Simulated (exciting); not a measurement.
# Mg K-edge absorption of Mg3ZnO4, all-electron BSE

Wanted: the near-edge spectrum and the bound core excitons at the Mg K edge of Mg3ZnO4.

Method: X-ray absorption, core-level Bethe-Salpeter equation, exchange and statically screened direct term, Tamm-Dancoff, all-electron LAPW+lo LDA, in exciting sodium.

### Step 1. Starting point

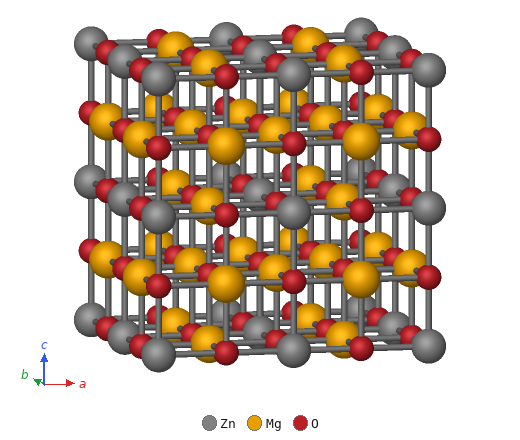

Start, viewed slightly off an axis; zinc grey, magnesium orange, oxygen red. 2×2×2 cells are drawn. Some periodic images of atoms are drawn too.

As a file:

```cif
data_structure
_symmetry_space_group_name_H-M 'P 1'
_symmetry_Int_Tables_number 1
_cell_length_a 4.2801
_cell_length_b 4.2801
_cell_length_c 4.2801
_cell_angle_alpha 90.000
_cell_angle_beta 90.000
_cell_angle_gamma 90.000
_cell_volume 78.41
loop_
_atom_site_label
_atom_site_type_symbol
_atom_site_fract_x
_atom_site_fract_y
_atom_site_fract_z
_atom_site_occupancy
Zn1 Zn 0.00000 0.00000 0.00000 1
Mg2 Mg 0.50000 0.50000 0.00000 1
Mg3 Mg 0.50000 0.00000 0.50000 1
Mg4 Mg 0.00000 0.50000 0.50000 1
O5 O 0.00000 0.50000 0.00000 1
O6 O 0.00000 0.00000 0.50000 1
O7 O 0.50000 0.50000 0.50000 1
O8 O 0.50000 0.00000 0.00000 1
```

Differences between curves are given as r.m.s. difference over r.m.s. height.

### Step 2. Ground state

The species files are the program's own, with muffin-tin radii set in the input.

Contents of input.xml:

```
<input>
  <title>Mg3ZnO4</title>
  <structure speciespath="." autormt="false" epslat="1.0e-5">
    <crystal>
      <basevect>8.0881747381 0.0000000000 0.0000000000</basevect>
      <basevect>0.0000000000 8.0881747381 0.0000000000</basevect>
      <basevect>0.0000000000 0.0000000000 8.0881747381</basevect>
    </crystal>
    <species speciesfile="Zn.xml" rmt="2.240">
      <atom coord="0.0000000000 0.0000000000 0.0000000000"/>
    </species>
    <species speciesfile="Mg.xml" rmt="2.240">
      <atom coord="0.5000000000 0.5000000000 0.0000000000"/>
      <atom coord="0.5000000000 0.0000000000 0.5000000000"/>
      <atom coord="0.0000000000 0.5000000000 0.5000000000"/>
    </species>
    <species speciesfile="O.xml" rmt="1.683">
      <atom coord="0.0000000000 0.5000000000 0.0000000000"/>
      <atom coord="0.0000000000 0.0000000000 0.5000000000"/>
      <atom coord="0.5000000000 0.5000000000 0.5000000000"/>
      <atom coord="0.5000000000 0.0000000000 0.0000000000"/>
    </species>
  </structure>
  <groundstate do="fromscratch" xctype="LDA_PW" ngridk="3 3 3" rgkmax="6.5" gmaxvr="14" nempty="8" swidth="0.001" maxscl="100" epsengy="1e-5"/>
</input>
```

Command:

```console
$ OMP_NUM_THREADS=1 mpirun -n 4 exciting
```

Numbers of over 12 decimals in the logs are rounded to 6 here.

What it wrote:

```text
EXCITING SODIUM started
********************************************************************************
* Ground-state run starting from atomic densities                              *
********************************************************************************
+ Starting initialization                                                      +
[... lattice and species ...]
 Spin treatment                             :    spin-unpolarised
 Number of Bravais lattice symmetries       :      48
[...]
+ Self-consistent loop stopped                                                 +
 STATE.OUT is written
********************************************************************************
* Groundstate module stopped                                                   *
********************************************************************************
 Total time spent (seconds)                 :        91.95
- CAUTION! Warnings have been written in file WARNING.OUT !                    -
| EXCITING SODIUM stopped                                                      =
[key lines of the parts left out:]
Total energy                               :     -2691.69394567
Fermi energy                               :         0.18584546
```

The job ended after 93 s (4 MPI ranks of Intel Xeon at 2.50GHz (Skylake/Cascade Lake), shared host).

The warnings file holds hints only, no warning.

The mesh shows a gap of 2.60 eV. Core levels (Dirac, from the valence top):

| atom | level | energy (eV) |
| --- | --- | --- |
| Zn | 2s1/2 | -1149.5 |
| Zn | 2p1/2 | -1012.8 |
| Zn | 2p3/2 | -989.0 |
| Zn | 3s1/2 | -122.4 |
| Mg | 1s1/2 | -1246.0 |
| O | 1s1/2 | -500.0 |

### Step 3. A richer basis for the empty states

Each species file gets more local orbitals, built from u and its energy derivative at 0.15 Ha and u at 0.9 Ha.

input.xml is that of step 2.

Contents of SPECIES.xml, added lines:

```
<lo l="L">  <!-- L = 0, 1, 2 -->
  <wf matchingOrder="0" trialEnergy="0.1500" searchE="false"/>
  <wf matchingOrder="1" trialEnergy="0.1500" searchE="false"/>
  <wf matchingOrder="0" trialEnergy="0.9000" searchE="false"/>
</lo>
```

Command:

```console
$ OMP_NUM_THREADS=1 mpirun -n 4 exciting
```

What it wrote:

```text
EXCITING SODIUM started
********************************************************************************
* Ground-state run starting from atomic densities                              *
********************************************************************************
+ Starting initialization                                                      +
[... lattice and species ...]
 Spin treatment                             :    spin-unpolarised
 Number of Bravais lattice symmetries       :      48
[...]
+ Self-consistent loop stopped                                                 +
 STATE.OUT is written
********************************************************************************
* Groundstate module stopped                                                   *
********************************************************************************
 Total time spent (seconds)                 :        93.55
- CAUTION! Warnings have been written in file WARNING.OUT !                    -
| EXCITING SODIUM stopped                                                      =
[key lines of the parts left out:]
Total energy                               :     -2691.69702467
Fermi energy                               :         0.18649543
```

Elapsed: 96 s, on 4 MPI ranks.

Against the first ground state the total energy moves by -10 meV an atom and the gap by -0.02 eV.

### Step 4. Screening, kernels and BSE for Mg atom 2

The absorber has 6 O at 2.14 Å (octahedral, site symmetry 4/mmm).

input.xml, as its differences from that of step 3:

```diff
@@ -23,3 +23,20 @@
   </structure>
-  <groundstate do="fromscratch" xctype="LDA_PW" ngridk="3 3 3" rgkmax="6.5" gmaxvr="14" nempty="8" swidth="0.001" maxscl="100" epsengy="1e-5"/>
+  <groundstate do="skip" xctype="LDA_PW" ngridk="3 3 3" rgkmax="6.5" gmaxvr="14" nempty="8" swidth="0.001" maxscl="100" epsengy="1e-5"/>
+  <xs xstype="BSE" ngridk="4 4 4" ngridq="4 4 4" vkloff="0.097 0.273 0.493" rgkmax="6.5" nempty="32" gqmax="3" lmaxapwwf="5" lmaxemat="2" broad="0.01654" tevout="true">
+    <energywindow intv="45.444 47.060" points="440"/>
+    <screening screentype="full" nempty="55"/>
+    <BSE xas="true" xasspecies="2" xasatom="1" xasedge="K" bsetype="singlet" nstlxas="1 28"/>
+    <qpointset>
+      <qpoint>0 0 0</qpoint>
+    </qpointset>
+    <plan>
+      <doonly task="xsgeneigvec"/>
+      <doonly task="writepmatxs"/>
+      <doonly task="scrgeneigvec"/>
+      <doonly task="scrwritepmat"/>
+      <doonly task="screen"/>
+      <doonly task="scrcoulint"/>
+      <doonly task="exccoulint"/>
+    </plan>
+  </xs>
 </input>
```

Contents of input.xml for the last start (plan only):

```
  <plan>
    <doonly task="bse"/>
  </plan>
```

Command:

```console
$ OMP_NUM_THREADS=1 mpirun -n 4 exciting
$ OMP_NUM_THREADS=4 exciting
```

What it wrote:

```text
| EXCITING SODIUM started for task xsgeneigvec ( 301)                          =
One-shot GS runs for BSE calculations
One-shot GS runs for k+qmt/2 grids
Info(xsgeneigvec): Generating eigenvectors for Q-point      1
Info(xsgeneigvec): Generation of eigenvectors finished
| EXCITING SODIUM started for task writepmatxs ( 320)                          =
Info(writepmatxs): Momentum matrix elements finished
| EXCITING SODIUM started for task scrgeneigvec ( 401)                         =
One-shot GS runs for BSE calculations
One-shot GS runs for k+qmt/2 grids
[...]
Info(setup_bse_block): Setting up RR part of hamiltonian
Info(setup_bse_block): Singlet spin state
Info(bse): Diagonalizing RR Hamiltonian (TDA)
Info(bse): Invoking Lapack routine ZHEEVR
      3584 eigen solutions found in the interval:
         i1=       1 i2=    3584
Info(bse): Writing excition energies and oscillator strengths to text file.
Info(makespectrum_dist): Making spectrum using formula for coupling with time reversed AR basis.
Info(makespectrum_dist): Using formalism for vanishing momentum transfer.
Info(writederived): Writing quantities derived from the macroscopic dielectric function.
Info(bselauncher): Spectrum finished for iqmt=  1
Info(bselauncher): All done for BSE type singlet
```

The job ended after 48 min (4 MPI ranks).

Wall time by task: xsgeneigvec 29 s, writepmatxs 28 s, scrgeneigvec 28 s, scrwritepmat 18 s, screen 12 min, scrcoulint 18 min, exccoulint 16 min, bse 64 s.

The Mg K spectrum of Mg atom 2 (energy from the Kohn–Sham onset, core level to the lowest empty state found on the meshes used, 1248.58 eV; the ground-state mesh sets it, and the shifted mesh has its lowest transition 0.55 eV above it; Im ε scaled to the maximum of the singlet run; cut below the end of the band set):

| E (eV) | Im ε |
| --- | --- |
| -1.0 | 0.03 |
| 0.0 | 0.05 |
| 1.0 | 0.12 |
| 2.0 | 0.32 |
| 3.0 | 0.83 |
| 4.0 | 0.66 |
| 5.0 | 0.68 |
| 6.0 | 0.71 |
| 7.0 | 0.88 |
| 8.0 | 0.72 |
| 9.0 | 0.75 |
| 10.0 | 0.98 |
| 11.0 | 0.83 |
| 12.0 | 0.36 |
| 13.0 | 0.23 |
| 14.0 | 0.17 |
| 15.0 | 0.17 |
| 16.0 | 0.15 |
| 17.0 | 0.18 |

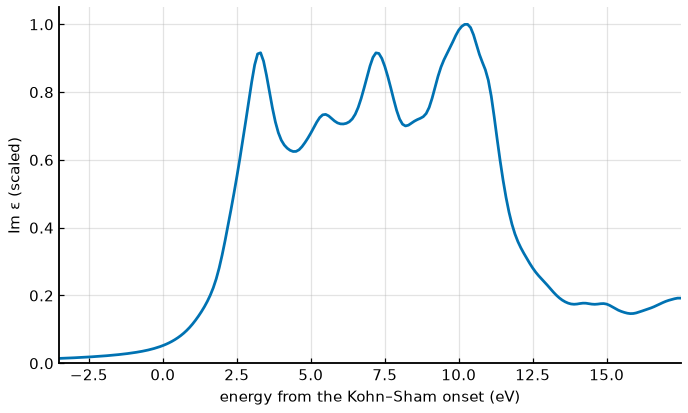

The Mg K edge of Mg atom 2.

Maxima (height): 3.3 eV (0.92), 5.5 eV (0.73), 7.2 eV (0.92) and 10.3 eV (1.00).

The Hamiltonian has 3584 rows. The lowest groups of eigenvalues and the brightest ones, on the scale above (the program counts from the shifted mesh's onset, 0.55 eV higher). Core spinors bring spin-forbidden partners, so dark means forbidden by spin or by symmetry, and the shifted mesh splits states that symmetry would keep together:

| energy (eV) | states within 10 meV | relative strength |
| --- | --- | --- |
| -0.160 | 2 | 4.2e-4 |
| 0.069 | 2 | 0.0027 |
| 0.458 | 2 | 0.0072 |
| 0.657 | 2 | 0.0027 |
| 0.822 | 2 | 0.014 |
| 1.030 | 2 | 0.0033 |
| 2.232 | 2 | 0.15 |
| 3.227 | 2 | 0.33 |
| 3.248 | 4 | 1.00 |
| 7.238 | 4 | 0.28 |
| 10.017 | 1 | 0.26 |
| 10.430 | 2 | 0.21 |
| 10.463 | 2 | 0.22 |
| 11.069 | 4 | 0.57 |

### Step 5. Independent particles

input.xml, as its differences from that of step 4:

```diff
@@ -27,3 +27,3 @@
     <screening screentype="full" nempty="55"/>
-    <BSE xas="true" xasspecies="2" xasatom="1" xasedge="K" bsetype="singlet" nstlxas="1 28"/>
+    <BSE xas="true" xasspecies="2" xasatom="1" xasedge="K" bsetype="IP" nstlxas="1 28"/>
     <qpointset>
@@ -32,9 +32,3 @@
     <plan>
-      <doonly task="xsgeneigvec"/>
-      <doonly task="writepmatxs"/>
-      <doonly task="scrgeneigvec"/>
-      <doonly task="scrwritepmat"/>
-      <doonly task="screen"/>
-      <doonly task="scrcoulint"/>
-      <doonly task="exccoulint"/>
+      <doonly task="bse"/>
     </plan>
```

Command:

```console
$ OMP_NUM_THREADS=4 exciting
```

What it wrote:

```text
| EXCITING SODIUM started for task bse ( 445)                                  =
Info(bselauncher): Init time:    1.410970
Info(bselauncher): Setting up and diagonalizing BSE Hamiltonian.
Info(bselauncher): Using momentum transfer vectors from list :   1 to  1
Info(bselauncher): Distributing qmt-points over   1 processes.
Info(bselauncher): BSE type: IP
Info(bselauncher): Momentum transfer list index: iqmt=  1
Info(bselauncher): Momentum transfer: vqmtl=   0.000   0.000   0.000
Info(bse): Inspecting occupations...
Info(setranges_modxs): Number of non-reduced k-points:       64
[...]
highest unoccupied state:  64
  Opening gap with a scissor of:      0.000/H      0.000/eV
Info(select_transitions): Number of participating transitions:    3584
Info(bse): Selecting transitions...
Info(bse):bsegap (eV):  1249.131453
Info(bse): IP requested, nothing much to do
Info(bse): Writing excition energies and oscillator strengths to text file.
Info(makespectrum_dist): Making spectrum using formula for coupling with time reversed AR basis.
Info(makespectrum_dist): Using formalism for vanishing momentum transfer.
Info(writederived): Writing quantities derived from the macroscopic dielectric function.
Info(bselauncher): Spectrum finished for iqmt=  1
Info(bselauncher): All done for BSE type IP
```

Run time: 3 s. Hardware: 4 threads.

Maxima (height): 9.1 eV (0.50) and 13.3 eV (1.52). The spectrum differs from the singlet run by 97 % r.m.s. Moving the earlier curve by +5.6 eV leaves 47 %. The highest maximum lies at 13.3 eV (1.52), against 10.3 eV (1.00).

### Step 6. Exchange alone

input.xml, as its differences from that of step 5:

```diff
@@ -27,3 +27,3 @@
     <screening screentype="full" nempty="55"/>
-    <BSE xas="true" xasspecies="2" xasatom="1" xasedge="K" bsetype="IP" nstlxas="1 28"/>
+    <BSE xas="true" xasspecies="2" xasatom="1" xasedge="K" bsetype="RPA" nstlxas="1 28"/>
     <qpointset>
```

Command:

```console
$ OMP_NUM_THREADS=4 exciting
```

What it wrote:

```text
| EXCITING SODIUM started for task bse ( 445)                                  =
Info(bselauncher): Init time:    1.322240
Info(bselauncher): Setting up and diagonalizing BSE Hamiltonian.
Info(bselauncher): Using momentum transfer vectors from list :   1 to  1
Info(bselauncher): Distributing qmt-points over   1 processes.
Info(bselauncher): BSE type: RPA
Info(bselauncher): Momentum transfer list index: iqmt=  1
Info(bselauncher): Momentum transfer: vqmtl=   0.000   0.000   0.000
Info(bse): Inspecting occupations...
Info(setranges_modxs): Number of non-reduced k-points:       64
[...]
Info(setup_bse_block): Setting up RR part of hamiltonian
Info(setup_bse_block): Using RPA approximation
Info(bse): Diagonalizing RR Hamiltonian (TDA)
Info(bse): Invoking Lapack routine ZHEEVR
      3584 eigen solutions found in the interval:
         i1=       1 i2=    3584
Info(bse): Writing excition energies and oscillator strengths to text file.
Info(makespectrum_dist): Making spectrum using formula for coupling with time reversed AR basis.
Info(makespectrum_dist): Using formalism for vanishing momentum transfer.
Info(writederived): Writing quantities derived from the macroscopic dielectric function.
Info(bselauncher): Spectrum finished for iqmt=  1
Info(bselauncher): All done for BSE type RPA
```

Elapsed: 66 s, on 4 threads.

Maxima (height): 9.1 eV (0.50) and 13.3 eV (1.52). The spectrum is that of the independent-particle run within 1 %.

### Step 7. Direct term alone

input.xml, as its differences from that of step 6:

```diff
@@ -27,3 +27,3 @@
     <screening screentype="full" nempty="55"/>
-    <BSE xas="true" xasspecies="2" xasatom="1" xasedge="K" bsetype="RPA" nstlxas="1 28"/>
+    <BSE xas="true" xasspecies="2" xasatom="1" xasedge="K" bsetype="triplet" nstlxas="1 28"/>
     <qpointset>
```

Command:

```console
$ OMP_NUM_THREADS=4 exciting
```

What it wrote:

```text
| EXCITING SODIUM started for task bse ( 445)                                  =
Info(bselauncher): Init time:    1.533463
Info(bselauncher): Setting up and diagonalizing BSE Hamiltonian.
Info(bselauncher): Using momentum transfer vectors from list :   1 to  1
Info(bselauncher): Distributing qmt-points over   1 processes.
Info(bselauncher): BSE type: triplet
Info(bselauncher): Momentum transfer list index: iqmt=  1
Info(bselauncher): Momentum transfer: vqmtl=   0.000   0.000   0.000
Info(bse): Inspecting occupations...
[...]
Info(setup_bse_block): Setting up RR part of hamiltonian
Info(setup_bse_block): Triplet spin state
Info(bse): Diagonalizing RR Hamiltonian (TDA)
Info(bse): Invoking Lapack routine ZHEEVR
      3584 eigen solutions found in the interval:
         i1=       1 i2=    3584
Info(bse): Writing excition energies and oscillator strengths to text file.
Info(makespectrum_dist): Making spectrum using formula for coupling with time reversed AR basis.
Info(makespectrum_dist): Using formalism for vanishing momentum transfer.
Info(writederived): Writing quantities derived from the macroscopic dielectric function.
Info(bselauncher): Spectrum finished for iqmt=  1
Info(bselauncher): All done for BSE type triplet
```

Wall time 69 s (4 threads).

Maxima (height): 3.3 eV (0.92), 5.5 eV (0.74), 7.2 eV (0.92) and 10.2 eV (1.00). The spectrum is that of the singlet run within 1 %.

### Step 8. Broadening

Changed against the first singlet run: half width (eV) from 0.45 to 1.35.

input.xml, as its differences from that of step 7:

```diff
@@ -24,6 +24,6 @@
   <groundstate do="skip" xctype="LDA_PW" ngridk="3 3 3" rgkmax="6.5" gmaxvr="14" nempty="8" swidth="0.001" maxscl="100" epsengy="1e-5"/>
-  <xs xstype="BSE" ngridk="4 4 4" ngridq="4 4 4" vkloff="0.097 0.273 0.493" rgkmax="6.5" nempty="32" gqmax="3" lmaxapwwf="5" lmaxemat="2" broad="0.01654" tevout="true">
+  <xs xstype="BSE" ngridk="4 4 4" ngridq="4 4 4" vkloff="0.097 0.273 0.493" rgkmax="6.5" nempty="32" gqmax="3" lmaxapwwf="5" lmaxemat="2" broad="0.04961" tevout="true">
     <energywindow intv="45.444 47.060" points="440"/>
     <screening screentype="full" nempty="55"/>
-    <BSE xas="true" xasspecies="2" xasatom="1" xasedge="K" bsetype="triplet" nstlxas="1 28"/>
+    <BSE xas="true" xasspecies="2" xasatom="1" xasedge="K" bsetype="singlet" nstlxas="1 28"/>
     <qpointset>
```

Command:

```console
$ OMP_NUM_THREADS=4 exciting
```

What it wrote:

```text
| EXCITING SODIUM started for task bse ( 445)                                  =
Info(bselauncher): Init time:    1.530046
Info(bselauncher): Setting up and diagonalizing BSE Hamiltonian.
Info(bselauncher): Using momentum transfer vectors from list :   1 to  1
Info(bselauncher): Distributing qmt-points over   1 processes.
Info(bselauncher): BSE type: singlet
Info(bselauncher): Momentum transfer list index: iqmt=  1
Info(bselauncher): Momentum transfer: vqmtl=   0.000   0.000   0.000
Info(bse): Inspecting occupations...
[...]
Info(setup_bse_block): Setting up RR part of hamiltonian
Info(setup_bse_block): Singlet spin state
Info(bse): Diagonalizing RR Hamiltonian (TDA)
Info(bse): Invoking Lapack routine ZHEEVR
      3584 eigen solutions found in the interval:
         i1=       1 i2=    3584
Info(bse): Writing excition energies and oscillator strengths to text file.
Info(makespectrum_dist): Making spectrum using formula for coupling with time reversed AR basis.
Info(makespectrum_dist): Using formalism for vanishing momentum transfer.
Info(writederived): Writing quantities derived from the macroscopic dielectric function.
Info(bselauncher): Spectrum finished for iqmt=  1
Info(bselauncher): All done for BSE type singlet
```

Wall time 66 s (4 threads).

The spectrum differs from the singlet run by 21 % r.m.s. The highest maximum lies at 9.8 eV (0.73), against 10.3 eV (1.00). Only the width of each line changes; the area stays. A table step wider than the lines misses their tops.

| E (eV) | first run | this run |
| --- | --- | --- |
| -7.0 | 0.01 | 0.02 |
| -6.0 | 0.01 | 0.03 |
| -5.0 | 0.01 | 0.03 |
| -4.0 | 0.01 | 0.04 |
| -3.0 | 0.02 | 0.05 |
| -2.0 | 0.02 | 0.06 |
| -1.0 | 0.03 | 0.09 |
| 0.0 | 0.05 | 0.13 |
| 1.0 | 0.12 | 0.21 |
| 2.0 | 0.32 | 0.37 |
| 3.0 | 0.83 | 0.55 |
| 4.0 | 0.66 | 0.61 |
| 5.0 | 0.68 | 0.63 |
| 6.0 | 0.71 | 0.66 |
| 7.0 | 0.88 | 0.71 |
| 8.0 | 0.72 | 0.70 |
| 9.0 | 0.75 | 0.71 |
| 10.0 | 0.98 | 0.73 |
| 11.0 | 0.83 | 0.62 |
| 12.0 | 0.36 | 0.44 |
| 13.0 | 0.23 | 0.31 |
| 14.0 | 0.17 | 0.24 |
| 15.0 | 0.17 | 0.20 |
| 16.0 | 0.15 | 0.19 |
| 17.0 | 0.18 | 0.18 |

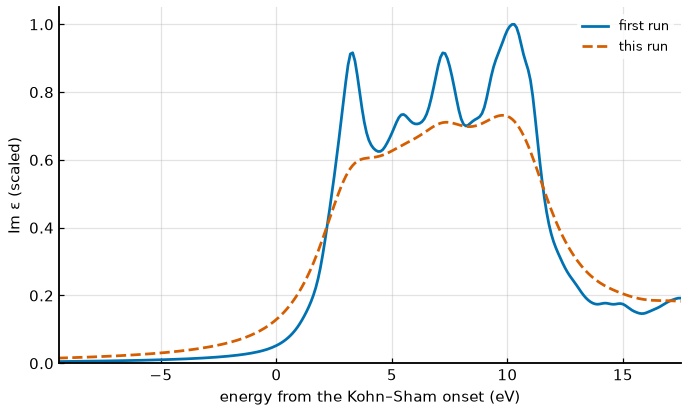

This run beside the first singlet run.

[end of part 1 of 2]

[Banner, clock and machine lines of the logs are left out without a mark of their own.]

[Logs are printed without paths, hosts, clocks, repeated set-up lines and the standing remarks that a program may print on its own settings, such as how far it seeks lower states.]

[Hosts, paths, dates, database ids (printed as entryN), source tags and the programs' standing remarks are cut or masked in the printed files.]
